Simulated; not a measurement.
# Simulated XPS, UPS and emission spectra of Sn, part 2 of 3

What would valence photoemission of Sn look like, and what sets its shape?

DFT, r2SCAN, plane-wave PAW, default files, scalar-relativistic (the session's first sound run).

So far. Step 2 (Self-consistent run, DOS and bands): At the Fermi level the DOS is 0.86 states/eV a cell, and on the broadened curves Sn 5p holds 82 % of the total there.

The database entry behind the starting cell differs from later determinations by our own check (about 0.15 % long, nanocrystals), so it need not match the best structure at ambient conditions.

## Step 3: With spin–orbit coupling

This step: DFT, r2SCAN, plane-wave PAW, default files, with spin-orbit coupling.

Spin–orbit coupling splits and shifts levels of heavy atoms, so the bands are solved again with spinors.

File input.yaml:

```yaml
crystal:
  lattice:
    - [-2.919644075, 2.919644075, 1.5938]
    - [2.919644075, -2.919644075, 1.5938]
    - [2.919644075, 2.919644075, -1.5938]
  atoms:
    - { symbol: Sn, position: [0.75, 0.25, 0.5] }
    - { symbol: Sn, position: [0.0, 0.0, 0.0] }
kpoints:
  mp_grid: { grid: [14, 14, 14] }
  band_path:
    path:
      - [[0.0, 0.0, 0.0], [0.0, 0.0, 0.5], [-0.5, 0.5, 0.5], [0.0, 0.0, 0.0], [0.324499, 0.324499, -0.324499]]
      - [[-0.324499, 0.675501, 0.324499], [-0.5, 0.5, 0.5]]
      - [[0.0, 0.0, 0.5], [0.25, 0.25, 0.25], [0.0, 0.5, 0.0], [0.0, 0.0, 0.0]]
    npoints: 11
scf:
  occupations: { method: fermi_dirac, width: 0.05 }
  n_extra_bands: 16
hamiltonian:
  xc: r2scan
  pseudopotentials: { kind: paw_fr }
output:
  forces: true
  stress: true
  dos:
    projected: true
    de: 0.05
    e_range: [-28, 12]
    nscf_kmesh: { grid: [24, 24, 24] }
    method: { smearing: { sigma: 0.08, scheme: gaussian } }
  fatbands: true
magnetization:
  noncollinear: true
  spin_orbit: true
```

The run is started by

```sh
$ dft run input.yaml --threads 2 --pin off --max-ram 4096MiB --backend cpu --events-out ev --progress --plain --runs-dir out
```

Numbers of over 12 decimals in the logs are rounded to 6 here.

Log:

```text
[...]
non-collinear run that drives no moment, with spin-orbit: no starting moment large enough to seed its density (crystal.atoms[].spin), no starting occupations that ask for one, no magnetisation constraint and no magnetic field, so the semilocal B_xc is pinned to zero
Crystal: 2 atoms, lattice volume = 54.344 Å³
Basis set: ecut = 500 eV, 1365 PW (Γ), exchange–correlation on 144×144×144 points (64 copies of the dense FFT grid, shifted against one another)
Bands: 44, of which v1, the nominal top of the filled ones, is band 28 counted from 1 (27 counted from 0)
Symmetry: 16 space group operations + 16 with time reversal
[...]
k-points: 244 of 2744
Projection manifold: j_resolved (fully-relativistic pseudo-atomic orbitals)
[...]
iter 1 solved again at ethr=3.34e-4 eV; its pass at ethr=3.10e-3 eV (dr2=9.34e-2 eV) is discarded
SCF iter   1: F=—  HF=-12056.526539 eV  |F-HF|=—  |Δ(HF+E_count)|=         —  Δρ=1.62e-2  dr2=9.57e-2  dr2_τ=5.09e-4  dr2_m=0.00e0 (ungated)  ethr=3.34e-4  |M|=0.00e0 ∫|m|=0.00e0 μB  |m|>n=0.0e0 m-floor=0.0e0 τ_xc=0.0e0  β_m=0.30  ⟨swp⟩=3.5  Hψ=36504  notcnv=0  defer=6
[...]
spin=Noncollinear: Kerker preconditioning applied to the charge; magnetization (m_x, m_y, m_z) channels mix plain (no charge-response kernel on spin).
SCF iter   2: F=—  HF=-12056.587157 eV  |F-HF|=—  |Δ(HF+E_count)|=   6.06e-2  Δρ=1.35e-2  dr2=6.41e-2  dr2_τ=2.58e-4  dr2_m=0.00e0 (ungated)  ethr=3.34e-4  |M|=0.00e0 ∫|m|=0.00e0 μB  |m|>n=0.0e0 m-floor=0.0e0 τ_xc=0.0e0  β_m=0.65  ⟨swp⟩=2.2  Hψ=7346  notcnv=0  defer=50
[...]
SCF iter   7: F=-12056.619862 eV  HF=-12056.619862 eV  |F-HF|=4.35e-8  |Δ(HF+E_count)|=   1.14e-6  Δρ=9.49e-6  dr2=6.39e-8  dr2_τ=1.26e-10  dr2_m=0.00e0 (ungated)  ethr=3.57e-10  |M|=0.00e0 ∫|m|=0.00e0 μB  |m|>n=0.0e0 m-floor=0.0e0 τ_xc=0.0e0  ⟨swp⟩=5.4  Hψ=23228  notcnv=0
SCF 1 converged in 7 iterations: F = -12056.619862 eV  dr2 = 6.39e-8
[...]
NSCF: frozen V_eff on 91 k-points
[...]
SCF converged after 7 iterations
Magnetization: |M| = 0.0000 μB,  M = (+0.0000, +0.0000, +0.0000) μB
Absolute magnetization: 0.0000 μB (∫|m|)
  site 0: m = (+0.0000, +0.0000, +0.0000) μB, |m| = 0.0000 μB  (R = 1.25 Å)
  site 1: m = (+0.0000, +0.0000, +0.0000) μB, |m| = 0.0000 μB  (R = 1.25 Å)
Free energy (F): -12056.619862 eV
[...]
Internal energy: -12056.611529 eV  (E = F + TS)
E sigma→0 (E₀):  -12056.615696 eV
Entropy (-TS):   -0.008333 eV (-4.166 meV/atom)
Fermi energy:    10.629873 eV
[...]
--- Stress (GPa, compression-positive) ---
        0.765241       0.000000       0.000000
        0.000000       0.765241      -0.000000
        0.000000      -0.000000       0.929252
  P = ⅓ Tr σ = 0.8199 GPa (8.199 kbar)
--- Band table (eV; the first three rows and the last of 244) ---
  k-point 0: bands = [... 24 lower, 8.3002, 8.3002, 8.6868, 8.6868, 14.0210, 14.0210, 16.7672, 16.7672, ... 12 higher]
  k-point 1: bands = [... 24 lower, 8.4835, 8.4835, 8.9844, 8.9844, 14.2371, 14.2371, 16.4243, 16.4243, ... 12 higher]
  k-point 2: bands = [... 24 lower, 8.6973, 8.6973, 9.6056, 9.6056, 14.8714, 14.8714, 15.6249, 15.6249, ... 12 higher]
  k-point 243: bands = [... 24 lower, 5.6156, 5.6156, 5.6156, 5.6156, 15.9347, 15.9347, 15.9347, 15.9347, ... 12 higher]
```

Run time: 2.9 min. Hardware: 2 threads of AMD EPYC 9R45, shared host; peak memory 2.9 GiB; 5.7 min of CPU time.

Numbers from this step:

- free energy: -12056.6199 eV
- energy at zero smearing: -12056.6157 eV
- smearing term TS: 0.008333 eV
- Fermi energy: 10.63 eV
- pressure: 0.8199 GPa
- DOS at the Fermi level: 0.8826 states/eV/cell

Electronic bands along the path, in eV, zero at the Fermi level; # counts the bands kept:

| point | #5 | #6 | #7 | #8 | #9 | #10 | #11 | #12 |
| --- | --- | --- | --- | --- | --- | --- | --- | --- |
| Γ | -2.34 | -2.34 | -1.96 | -1.96 | 3.38 | 3.38 | 6.12 | 6.12 |
| X | 0.54 | 0.54 | 0.54 | 0.54 | 1.84 | 1.84 | 1.84 | 1.84 |
| M | -5.03 | -5.03 | -5.03 | -5.03 | 5.29 | 5.29 | 5.29 | 5.29 |
| Γ | -2.34 | -2.34 | -1.96 | -1.96 | 3.38 | 3.38 | 6.12 | 6.12 |
| Z | -3.27 | -3.27 | -3.11 | -3.11 | -2.98 | -2.98 | 3.32 | 3.32 |
| jump to Z0 | -3.27 | -3.27 | -3.11 | -3.11 | -2.98 | -2.98 | 3.32 | 3.32 |
| M | -5.03 | -5.03 | -5.03 | -5.03 | 5.29 | 5.29 | 5.29 | 5.29 |
| jump to X | 0.54 | 0.54 | 0.54 | 0.54 | 1.84 | 1.84 | 1.84 | 1.84 |
| P | -3.77 | -3.77 | -3.71 | -3.71 | 3.53 | 3.53 | 3.80 | 3.80 |
| N | -2.31 | -2.31 | -1.92 | -1.92 | -1.23 | -1.23 | 2.50 | 2.50 |
| Γ | -2.34 | -2.34 | -1.96 | -1.96 | 3.38 | 3.38 | 6.12 | 6.12 |

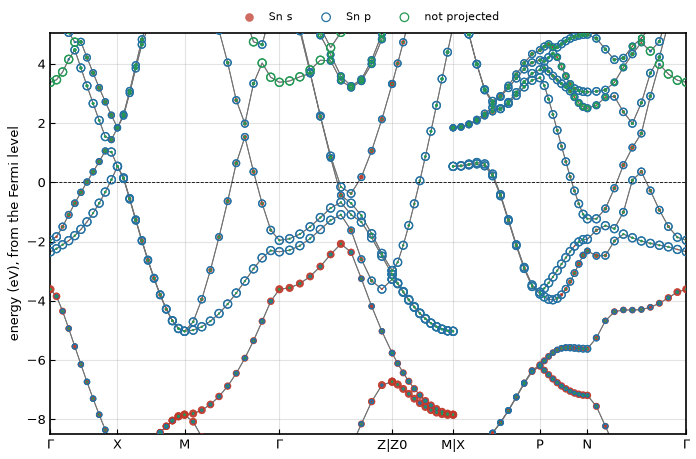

Electronic bands along the path; dots are coloured as in the legend, and their area grows with the weight.

The DOS has structure finer than the step of the table below, so its rows give means over 2 eV, whole bins alone (the curve runs from -24.5 to 8.07 eV). Peaks (eV: height): total -22.7: 41.6, -21.7: 45.8; Sn 5p -1.3: 1.15, 1.9: 0.797, 3.1: 0.914, 4.5: 1.19; Sn 5s -7.1: 0.735, -5.5: 0.441, 1.9: 0.208; Sn 4d -22.7: 41.5, -21.7: 45.8.

Table of DOS by E, zero at the Fermi level; means over each step; values in states/eV/cell:

| E (eV) | total | Sn 5p | Sn 5s | Sn 4d |
| --- | --- | --- | --- | --- |
| -22 | 9.98 | 0.0134 | 0.00436 | 9.97 |
| -20 | 0 | 0 | 0 | 0 |
| -18 | 0 | 0 | 0 | 0 |
| -16 | 0 | 0 | 0 | 0 |
| -14 | 0 | 0 | 0 | 0 |
| -12 | 0.0566 | 0.0101 | 0.0464 | 0 |
| -10 | 0.424 | 0.150 | 0.272 | 4.7e-4 |
| -8 | 0.765 | 0.242 | 0.517 | 0.00253 |
| -6 | 0.561 | 0.196 | 0.361 | 0.00166 |
| -4 | 0.660 | 0.492 | 0.161 | 0.00159 |
| -2 | 1.08 | 0.939 | 0.122 | 0.00315 |
| 0 | 0.901 | 0.740 | 0.137 | 0.00293 |
| 2 | 0.957 | 0.729 | 0.170 | 0.00230 |
| 4 | 1.32 | 0.966 | 0.113 | 0.00192 |
| 6 | 1.23 | 0.850 | 0.0493 | 8.4e-4 |

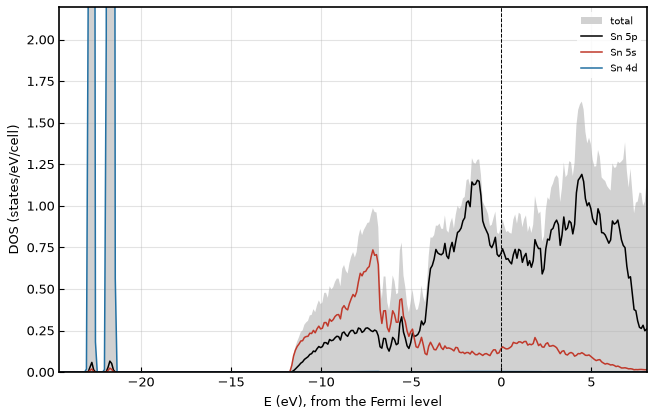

DOS, plotted against E. The peaks of deep states run off the scale.

Side by side:

| quantity | this run | base run | difference |
| --- | --- | --- | --- |
| DOS at the Fermi level (states/eV/cell) | 0.8826 | 0.8614 | 0.0212 |

## Step 4: With RPBE

This step: DFT, RPBE, plane-wave PAW, default files, scalar-relativistic.

The run is repeated with RPBE on the same cell, to see how much the levels hang on the functional.

input.yaml: that of step 3 with these lines changed.

```diff
@@ -18,6 +18,6 @@
   occupations: { method: fermi_dirac, width: 0.05 }
-  n_extra_bands: 16
+  n_extra_bands: 8
 hamiltonian:
-  xc: r2scan
-  pseudopotentials: { kind: paw_fr }
+  xc: rpbe
+  pseudopotentials: { kind: paw }
 output:
@@ -30,6 +30,2 @@
     nscf_kmesh: { grid: [24, 24, 24] }
-    method: { smearing: { sigma: 0.08, scheme: gaussian } }
   fatbands: true
-magnetization:
-  noncollinear: true
-  spin_orbit: true
```

Log:

```text
[...]
Crystal: 2 atoms, lattice volume = 54.344 Å³
Basis set: ecut = 420 eV, 1093 PW (Γ), exchange–correlation on 60×60×60 points (8 copies of the dense FFT grid, shifted against one another)
Bands: 22, of which v1, the nominal top of the filled ones, is band 14 counted from 1 (13 counted from 0)
Symmetry: 16 space group operations
[...]
k-points: 244 of 2744
[...]
SCF iter   1: F=—  HF=-12065.393657 eV  |F-HF|=—  |Δ(HF+E_count)|=         —  Δρ=3.12e-3  dr2=2.45e-3  ethr=1.77e-3  ⟨swp⟩=6.4  Hψ=28229  notcnv=0  defer=62
[...]
SCF iter   6: F=-12065.392499 eV  HF=-12065.392499 eV  |F-HF|=1.19e-9  |Δ(HF+E_count)|=   1.38e-8  Δρ=4.24e-6  dr2=1.16e-8  ethr=3.57e-10  ⟨swp⟩=9.2  Hψ=30521  notcnv=0
SCF 1 converged in 6 iterations: F = -12065.392499 eV  dr2 = 1.16e-8
[...]
SCF converged after 6 iterations
Free energy (F): -12065.392499 eV
[...]
Internal energy: -12065.383370 eV  (E = F + TS)
E sigma→0 (E₀):  -12065.387934 eV
Entropy (-TS):   -0.009129 eV (-4.565 meV/atom)
Fermi energy:    10.836053 eV
[...]
--- Stress (GPa, compression-positive) ---
        3.888458       0.000000       0.000000
        0.000000       3.888458      -0.000000
        0.000000      -0.000000       3.795313
  P = ⅓ Tr σ = 3.8574 GPa (38.574 kbar)
--- Band table (eV; the first three rows and the last of 244) ---
  k-point 0: bands = [... 10 lower, -0.2716, 7.2760, 8.8686, 8.8686, 13.7877, 17.1093, 17.1093, 17.6802, ... 4 higher]
  k-point 1: bands = [... 10 lower, -0.2255, 6.8378, 8.9234, 9.2162, 14.0046, 16.6142, 16.8367, 17.7202, ... 4 higher]
  k-point 2: bands = [... 10 lower, -0.0874, 6.0068, 9.0872, 9.7928, 14.6372, 15.7473, 16.1866, 17.5441, ... 4 higher]
  k-point 243: bands = [... 10 lower, 3.3300, 3.3300, 6.0291, 6.0291, 15.8489, 15.8489, 20.3052, 20.3052, ... 4 higher]
```

Wall time 9.3 s (2 threads); peak memory 0.85 GiB; 18 s of CPU time.

This step gave:

```
free energy             : -12065.3925 eV
energy at zero smearing : -12065.3879 eV
smearing term TS        : 0.009129 eV
Fermi energy            : 10.84 eV
pressure                : 3.857 GPa
DOS at the Fermi level  : 0.9327 states/eV/cell
```

Electronic bands along the path, in eV, zero at the Fermi level; # counts the bands kept:

| point | #1 | #2 | #3 | #4 | #5 | #6 | #7 | #8 |
| --- | --- | --- | --- | --- | --- | --- | --- | --- |
| Γ | -11.11 | -3.56 | -1.97 | -1.97 | 2.95 | 6.27 | 6.27 | 6.84 |
| X | -8.86 | -8.86 | 0.60 | 0.60 | 1.61 | 1.61 | 6.01 | 6.01 |
| M | -7.51 | -7.51 | -4.81 | -4.81 | 5.01 | 5.01 | 9.47 | 9.47 |
| Γ | -11.11 | -3.56 | -1.97 | -1.97 | 2.95 | 6.27 | 6.27 | 6.84 |
| Z | -6.46 | -5.54 | -3.05 | -2.94 | -2.94 | 3.14 | 5.57 | 5.57 |
| jump to Z0 | -6.46 | -5.54 | -3.05 | -2.94 | -2.94 | 3.14 | 5.57 | 5.57 |
| M | -7.51 | -7.51 | -4.81 | -4.81 | 5.01 | 5.01 | 9.47 | 9.47 |
| jump to X | -8.86 | -8.86 | 0.60 | 0.60 | 1.61 | 1.61 | 6.01 | 6.01 |
| P | -5.95 | -5.95 | -3.54 | -3.54 | 3.60 | 3.60 | 3.99 | 3.99 |
| N | -6.90 | -5.39 | -2.28 | -1.69 | -1.15 | 2.23 | 2.87 | 4.70 |
| Γ | -11.11 | -3.56 | -1.97 | -1.97 | 2.95 | 6.27 | 6.27 | 6.84 |

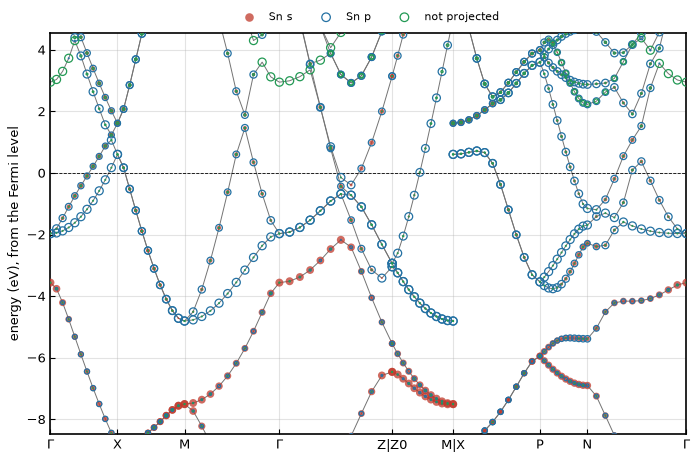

Electronic bands along the path; dots are coloured as in the legend, and their area grows with the weight.

Simulated valence spectra by photon energy, shown to 13 eV, since a deeper line would dwarf them at some energies; the 100 % can be that line's tail at the edge; this run's widths, added to any smearing of the DOS itself: Gaussian 0.6 eV, Lorentzian 0.1 eV plus 0.03 an eV of depth. Table of intensity by binding energy, zero at the Fermi level; values in % of the maximum within 13 eV:

| binding energy (eV) | 21.2 eV | 150 eV | 1486.7 eV | 5950 eV |
| --- | --- | --- | --- | --- |
| 0 | 37.5 | 24.4 | 39.9 | 29.8 |
| 2 | 82.9 | 48.9 | 80.9 | 60.6 |
| 4 | 37.0 | 39.4 | 53.2 | 44.1 |
| 6 | 17.6 | 61.2 | 64.3 | 61.9 |
| 8 | 21.6 | 74.1 | 78.4 | 75.1 |
| 10 | 10.7 | 39.5 | 46.9 | 40.4 |
| 12 | - | 4.07 | 17.8 | 5.36 |

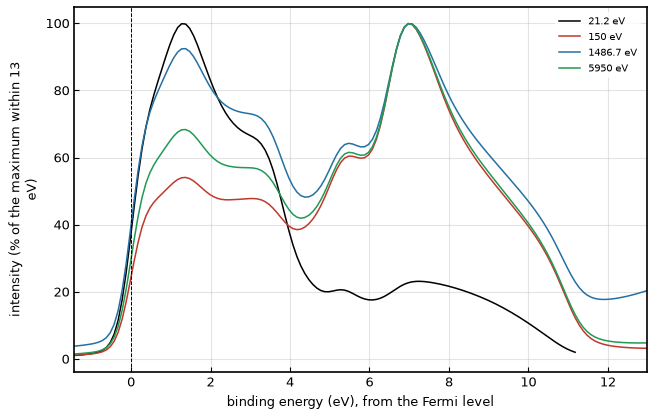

Intensity, plotted against binding energy.

Maxima picked by a test of local sharpness, so broad peaks and shoulders can be missing; peaks within 0.45 eV of a curve's cut are left out. Valence peaks, by row:

| photon energy (eV) | binding energy (eV) | height (% of the maximum within 13 eV) | main shell | its share (%) |
| --- | --- | --- | --- | --- |
| 21.2 | 7.25 | 23.13 | Sn 5p | 99.42 |
| 21.2 | 5.3 | 20.62 | Sn 5p | 99.62 |
| 21.2 | 1.3 | 100 | Sn 5p | 99.97 |
| 150 | 21.45 | 773.5 | Sn 4d | 99.82 |
| 150 | 7 | 100 | Sn 5s | 90.89 |
| 150 | 5.5 | 60.46 | Sn 5s | 86.93 |
| 150 | 1.35 | 54.1 | Sn 5p | 67.26 |
| 1487 | 21.45 | 7436 | Sn 4d | 99.98 |
| 1487 | 7 | 100 | Sn 5s | 75.12 |
| 1487 | 5.5 | 64.25 | Sn 5s | 67.62 |
| 1487 | 1.35 | 92.54 | Sn 5p | 78.85 |
| 5950 | 21.45 | 1395 | Sn 4d | 99.89 |
| 5950 | 7 | 100 | Sn 5s | 86.88 |
| 5950 | 5.5 | 61.58 | Sn 5s | 81.59 |
| 5950 | 1.35 | 68.4 | Sn 5p | 74.55 |

Spectra as before, but with a recipe of its own (widths, and in some runs the light), which changes peak heights and what is resolved: Gaussian 0.6 eV, Lorentzian 0.1 eV plus 0.03 times the binding energy, linear light, analyser at 30°, Fermi edge at 300 K; some photon energies differ too.

The two runs compared:

| quantity | this run | base run | difference |
| --- | --- | --- | --- |
| DOS at the Fermi level (states/eV/cell) | 0.9327 | 0.8614 | 0.0713 |

[end of part 2 of 3]

[Logs are printed without paths, hosts, clocks, repeated set-up lines and the standing remarks that a program may print on its own settings, such as how far it seeks lower states.]

[Hosts, paths, dates, database ids (printed as entryN), source tags and the programs' standing remarks are cut or masked in the printed files.]

[Maps of the electrostatic potential energy from the program leave out the sawtooth potential of an applied field or a dipole correction, so their vacuum need not be flat; work functions include it.]

[Peak lists hold at most the 14 tallest peaks of each spectrum; further lines can be left out.]
